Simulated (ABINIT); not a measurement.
## Quasiparticle gap of BaTe (Fm-3m) in ABINIT

Aim: the G0W0 gap of BaTe (Fm-3m) on PBE with spin-orbit coupling, step by step.

Method: PBE and many-body steps on it, plane waves, in ABINIT 10.8.3.

The database entry behind the starting cell differs from later determinations by our own check (about 0.2 % short), so it need not match the best structure at ambient conditions.

### Step 1. Starting point

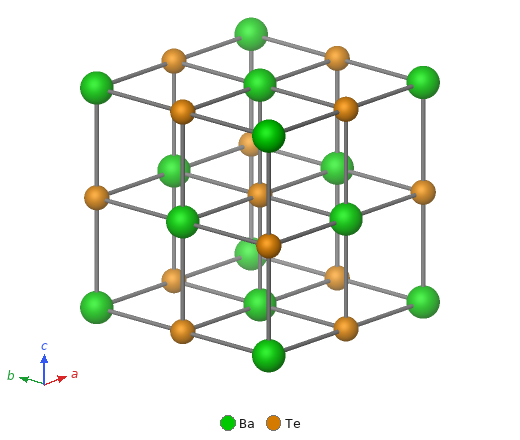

The starting structure, seen from a free direction (barium green, tellurium orange). This picture shows the conventional cell, with its axes. Some periodic images of atoms are drawn too.

The cell and positions come from the Crystallography Open Database and are kept as given unless a step says otherwise.

### Step 2. Ground state

This step: ABINIT 10.8.3; DFT, PBE with spin-orbit coupling, plane waves, norm-conserving pseudopotentials.

The ground-state density comes first.

run.abi

```
acell 3*1.0 Angstrom
rprim 
  -0.000000000000 3.493000000000 3.493000000000
  3.493000000000 -0.000000000000 3.493000000000
  3.493000000000 3.493000000000 -0.000000000000
ntypat 2
znucl 56 52
natom 2
typat 1 2
xred 
  0.000000000000 0.000000000000 0.000000000000
  0.500000000000 0.500000000000 0.500000000000
pp_dirpath "pseudos"
pseudos "Ba.upf, Te.upf"
ecut 39
nspinor 2
ngkpt 4 4 4
nshiftk 1
shiftk 0 0 0
kptopt 1
chksymbreak 0
nband 44
occopt 1
tolvrs 1e-10
nstep 60
prtwf 0
optforces 0
optstress 0
indata_prefix "in"
outdata_prefix "out"
tmpdata_prefix "tmp"
```

On the command line:

```console
$ OMP_NUM_THREADS=1 mpirun -n 4 abinit run.abi > log
```

Numbers of over 12 decimals in the logs are rounded to 6 here.

Output:

```text
.Version 10.8.3 of ABINIT. v10.8.2 released Aug 2026.

 Symmetries : space group Fm -3 m (#225); Bravais cF (face-center cubic)
================================================================================
 Values of the parameters that define the memory need of the present run
     intxc =       0    ionmov =       0      iscf =       7    lmnmax =      17
     lnmax =      17     mgfft =      54  mpssoang =       5    mqgrid =    3001
     natom =       2  nloc_mem =       1    nspden =       1   nspinor =       2
    nsppol =       1      nsym =      48    n1xccc =    2501    ntypat =       2
    occopt =       1   xclevel =       2
-    mband =          44        mffmem =           1         mkmem =           2
       mpw =        6735          nfft =      157464          nkpt =           8
================================================================================
  Rough estimation (10% accuracy) of disk space for files :
================================================================================

--------------------------------------------------------------------------------
------------- Echo of variables that govern the present computation ------------
--------------------------------------------------------------------------------
 -outvars: echo values of preprocessed input variables --------
            acell      1.8897261259E+00  1.8897261259E+00  1.8897261259E+00 Bohr

      chksymbreak           0
             ecut      3.90000000E+01 Hartree
-          fftalg         312

              ixc     -101130
              kpt      0.00000000E+00  0.00000000E+00  0.00000000E+00
                       2.50000000E-01  0.00000000E+00  0.00000000E+00
                       5.00000000E-01  0.00000000E+00  0.00000000E+00
                       2.50000000E-01  2.50000000E-01  0.00000000E+00
                       5.00000000E-01  2.50000000E-01  0.00000000E+00
                      -2.50000000E-01  2.50000000E-01  0.00000000E+00
                       5.00000000E-01  5.00000000E-01  0.00000000E+00
                      -2.50000000E-01  5.00000000E-01  2.50000000E-01
         kptrlatt        4    0    0      0    4    0      0    0    4
          kptrlen      3.73398391E+01
P           mkmem           2
            natom           2
            nband          44
            ngfft          54      54      54
             nkpt           8
          nspinor           2
            nstep          60
             nsym          48
           ntypat           2
              occ      1.000000  1.000000  1.000000  1.000000  1.000000  1.000000
                       1.000000  1.000000  1.000000  1.000000  1.000000  1.000000
                       1.000000  1.000000  1.000000  1.000000  1.000000  1.000000
                       1.000000  1.000000  1.000000  1.000000  1.000000  1.000000
                       1.000000  1.000000  1.000000  1.000000  1.000000  1.000000
                       1.000000  1.000000  1.000000  1.000000  0.000000  0.000000
                       0.000000  0.000000  0.000000  0.000000  0.000000  0.000000
                       0.000000  0.000000
        optforces           0
        optstress           0
            prtwf           0
            rprim     -0.0000000000E+00  3.4930000000E+00  3.4930000000E+00
                       3.4930000000E+00 -0.0000000000E+00  3.4930000000E+00
                       3.4930000000E+00  3.4930000000E+00 -0.0000000000E+00
          spgroup         225

           tolvrs      1.00000000E-10

             xred      0.0000000000E+00  0.0000000000E+00  0.0000000000E+00
                       5.0000000000E-01  5.0000000000E-01  5.0000000000E-01
            znucl       56.00000   52.00000

================================================================================

 chkinp: Checking input parameters for consistency.

================================================================================
== DATASET  1 ==================================================================
-   mpi_nproc: 4, omp_nthreads: 1 (-1 if OMP is not activated)

--- !DatasetInfo
iteration_state: {dtset: 1, }
dimensions: {natom: 2, nkpt: 8, mband: 44, nsppol: 1, nspinor: 2, nspden: 1, mpw: 6735, }
cutoff_energies: {ecut:  39.0, pawecutdg:  -1.0, }
electrons: {nelect:   3.40000000E+01, charge:   0.00000000E+00, occopt:   1.00000000E+00, tsmear:   1.00000000E-02, }

 Real(R)+Recip(G) space primitive vectors, cartesian coordinates (Bohr,Bohr^-1):
 R(1)=  0.0000000  6.6008134  6.6008134  G(1)= -0.0757482  0.0757482  0.0757482
 R(2)=  6.6008134  0.0000000  6.6008134  G(2)=  0.0757482 -0.0757482  0.0757482
 R(3)=  6.6008134  6.6008134  0.0000000  G(3)=  0.0757482  0.0757482 -0.0757482
 Unit cell volume ucvol=  5.7520461E+02 bohr^3
 Angles (23,13,12)=  6.00000000E+01  6.00000000E+01  6.00000000E+01 degrees

 getcut: wavevector=  0.0000  0.0000  0.0000  ngfft=  54  54  54
         ecut(hartree)=     39.000   => boxcut(ratio)=   2.05841

--- Pseudopotential description ------------------------------------------------
- Ba Generated using ONCVPSP code by D. R. Hamann
- 56.00000  10.00000  180507                  znucl, zion, pspdat
12 -101130 2 -1 1958                          pspcod,pspxc,lmax,lloc,mmax
     nproj     2     4     3     0
     spin-orbit psp
        nprojso     4     4     0
  pspatm : epsatm=   23.17990208
         --- l  ekb(1:nproj) -->
             0    0.627027    6.525432
             1    5.289661    0.530858    0.033354    0.000303
             2    4.560069    0.932858    0.004706
  spin-orbit 1   -0.551468    0.444043    0.109862   -0.004219
  spin-orbit 2    0.300955   -0.056843    0.023348   -0.000046
 pspatm: atomic psp has been read  and splines computed

- Te Generated using ONCVPSP code by D. R. Hamann
- 52.00000  24.00000  180506                  znucl, zion, pspdat
12 -101130 2 -1 1324                          pspcod,pspxc,lmax,lloc,mmax
     nproj     2     4     2     0
     spin-orbit psp
        nprojso     4     4     0
  pspatm : epsatm=   29.25368682
         --- l  ekb(1:nproj) -->
             0   -0.390379    9.116819
             1    3.247198   -0.734078    0.001154   -0.000653
             2   -3.345255   -0.978120
  spin-orbit 1    0.640020   -0.070179    0.052920   -0.003021
  spin-orbit 2    0.069297    0.023186   -0.000392   -0.000053
 pspatm: atomic psp has been read  and splines computed

   1.78274202E+03                                ecore*ucvol(ha*bohr**3)
--------------------------------------------------------------------------------

_setup2: Arith. and geom. avg. npw (full set) are    6696.484    6696.458

================================================================================

--- !BeginCycle
iteration_state: {dtset: 1, }
solver: {iscf: 7, nstep: 60, nline: 4, wfoptalg: 0, }
tolerances: {tolvrs: 1.00E-10, }

     iter   Etot(hartree)      deltaE(h)  residm     vres2
 ETOT  1  -308.65239528791    -3.087E+02 6.786E-01 1.824E+01
 ETOT  2  -309.33310245257    -6.807E-01 7.324E-03 2.220E+01
 ETOT  3  -309.33560273879    -2.500E-03 1.073E-03 5.164E+00
 ETOT  4  -309.33588747211    -2.847E-04 2.692E-04 9.733E-01
 ETOT  5  -309.33595550791    -6.804E-05 6.320E-05 8.532E-03
 ETOT  6  -309.33595616389    -6.560E-07 1.313E-05 5.760E-04
 ETOT  7  -309.33595619988    -3.599E-08 2.441E-05 9.310E-06
 ETOT  8  -309.33595620039    -5.136E-10 9.195E-06 5.548E-07
 ETOT  9  -309.33595620040    -1.023E-11 2.235E-05 6.573E-08
 ETOT 10  -309.33595620041    -5.343E-12 1.349E-05 3.984E-11

 At SCF step   10       vres2   =  3.98E-11 < tolvrs=  1.00E-10 =>converged.

--- !ResultsGS
iteration_state: {dtset: 1, }
comment   : Summary of ground state results
lattice_vectors:
- [ -0.0000000,   6.6008134,   6.6008134, ]
- [  6.6008134,  -0.0000000,   6.6008134, ]
- [  6.6008134,   6.6008134,  -0.0000000, ]
lattice_lengths: [   9.33496,    9.33496,    9.33496, ]
lattice_angles: [ 60.000,  60.000,  60.000, ] # degrees, (23, 13, 12)
lattice_volume:   5.7520461E+02
convergence: {deltae: -5.343E-12, res2:  3.984E-11, residm:  1.349E-05, diffor:  0.000E+00, }
etotal    :  -3.09335956E+02
entropy   :   0.00000000E+00
fermie    :   1.81346193E-01
cartesian_stress_tensor: null
pressure_GPa: null
xred      :
- [  0.0000E+00,   0.0000E+00,   0.0000E+00, Ba]
- [  5.0000E-01,   5.0000E-01,   5.0000E-01, Te]
cartesian_forces: null
force_length_stats: {min: null, max: null, mean: null, }

 Integrated electronic density in atomic spheres:
 ------------------------------------------------
 Atom  Sphere_radius  Integrated_density
    1        2.00000          5.24905114
    2        2.00000         19.97232952
================================================================================

 ----iterations are completed or convergence reached----

 Mean square residual over all n,k,spin=   79.218E-09; max=  13.491E-06
 reduced coordinates (array xred) for    2 atoms
       0.000000000000      0.000000000000      0.000000000000
       0.500000000000      0.500000000000      0.500000000000
 rms dE/dt=  0.0000E+00; max dE/dt=  0.0000E+00; dE/dt below (all hartree)
    1       0.000000000000      0.000000000000      0.000000000000
    2       0.000000000000      0.000000000000      0.000000000000

 cartesian coordinates (angstrom) at end:
    1      0.000000     0.000000     0.000000
    2      3.493000     3.493000     3.493000
 length scales=  1.889726125908  1.889726125908  1.889726125908 bohr
              =  1.000000000000  1.000000000000  1.000000000000 angstroms
 prteigrs : about to open file out_EIG
 Fermi (or HOMO) energy (hartree) =   0.18135   Average Vxc (hartree)=  -0.31736
 Eigenvalues (hartree) for nkpt=   8  k points:
 kpt#   1, nband= 44, wtk=  0.01563, kpt=  0.0000  0.0000  0.0000 (reduced coord)
  -5.61785   -5.61785   -4.03040   -4.03040   -3.67340   -3.67340   -3.67340   -3.67340
  -1.14208   -1.14208   -1.14208   -1.14208   -1.08844   -1.08844   -1.08844   -1.08844
  -1.08817   -1.08817   -0.81923   -0.81923   -0.32645   -0.32645   -0.25144   -0.25144
  -0.25144   -0.25144   -0.17853   -0.17853    0.14964    0.14964    0.18135    0.18135
   0.18135    0.18135    0.27893    0.27893    0.27893    0.27893    0.28000    0.28000
   0.28138    0.28138    0.30295    0.30295
 prteigrs : prtvol=0 or 1, do not print more k-points.

--- !EnergyTerms
iteration_state     : {dtset: 1, }
comment             : Components of total free energy in Hartree
kinetic             :  1.01083238862023E+02
hartree             :  1.18234273039251E+02
xc                  : -4.35858989662219E+01
Ewald energy        : -1.37196673745874E+02
psp_core            :  3.09931806162347E+00
local_psp           : -3.39620824173152E+02
non_local_psp       : -1.13493892780582E+01
total_energy        : -3.09335956200408E+02
total_energy_eV     : -8.41746018393917E+03
band_energy         : -4.79419070691051E+01

== END DATASET(S) ==============================================================
================================================================================

 -outvars: echo values of variables after computation  --------
           etotal     -3.0933595620E+02
            nband          44
             nkpt           8
          spgroup         225
 [... the other variables as echoed above ...]

 Calculation completed.
```

Run time: 74 s. Hardware: 4 MPI ranks of Intel Xeon Platinum 8375C at 2.90GHz (Ice Lake), shared host; peak memory 0.52 GiB.

Numbers from this step:

| Item | Value |
| --- | --- |
| total energy | -8417.4602 eV |
| gap | 1.261 eV |
| k of the valence top | 0, 0, 0 |
| k of the conduction bottom | 0.5, 0.5, 0 |
| least direct gap | 1.630 eV |

The gap is indirect, with the least direct gap 0.37 eV higher.

(Part 1 of 3 ends here.)

[Paths, hosts, dates, memory and timing lines, banners, echoed tables and standing remarks are left out of the program output.]

[Logs are printed without paths, hosts, clocks, repeated set-up lines and the standing remarks that a program may print on its own settings, such as how far it seeks lower states.]

[Runs of the session that timed out or met a known fault of the program may be left out.]

[Hosts, paths, dates, database ids (printed as entryN), source tags and the programs' standing remarks are cut or masked in the printed files.]

[G0W0 gaps are taken among the corrected bands and points alone; a level outside them can change the order at an edge.]

[Where the unnamed code stands beside ABINIT at settings called matched, ABINIT's density can come from a denser mesh and the files from another edition; pairs whose starting gaps differed by over 0.03 eV were left out, so agreement reads better than it is.]
